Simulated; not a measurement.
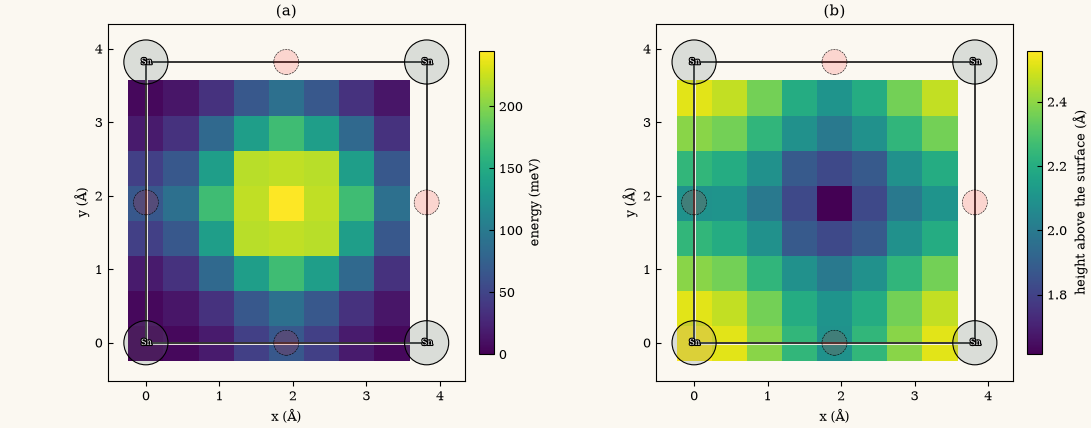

Si on a two-dimensional sheet of SnO (4 atoms of substrate and one adsorbate in a 1 × 1 cell). Si is moved over the surface cell; relaxed at each place: the height of the adsorbate's atoms and the top layer of the substrate; the origin of the map has the adsorbate above Sn4. Places are given modulo a cell vector. The map is drawn in real space over the plane of the surface. The grid has 8 × 8 points; 15 points were computed and 49 follow by symmetry. Energies are in meV, from the lowest grid point. The magnetic moment jumps between some neighbouring points. With one adsorbate in each 1 × 1 cell, its nearest image is 3.8 Å away, so neighbouring adsorbates interact. Computed with DFT PBE+D3(BJ), scalar-relativistic, plane waves, PAW. Settings: cutoff 420 eV, k-mesh 7×7×1, gaussian smearing 0.05 eV, spin-polarised.

Panel (a) is the energy; panel (b) is the computed height above the surface, in Å.

In the figure: one coloured cell a grid point, labelled circles for the atoms of the top layer and small ones for the second layer, the outline of one cell of the plane.

**How does the height above the surface vary over the map, and what is it at the lowest grid point?**

It runs from 1.61 Å at a fourfold hollow over a third-layer Sn atom, (4/8, 4/8) of the cell vectors to 2.56 Å at the top site over a surface Sn atom, (0/8, 0/8) of the cell vectors. At the lowest grid point, the top site over a surface Sn atom, (0/8, 0/8) of the cell vectors, it is 2.56 Å.

PAW datasets: the set soft_1.

Cost: a run of the calculation behind this (5 atoms in its input) took 49 min (wall time) on one thread of Arm Neoverse V2. Launch command: `dft run input.yaml --threads 1 --pin off --max-ram 3072MiB --backend cpu --events-out ev --progress --plain --runs-dir out`. The host was shared with other jobs. The program was a development build.
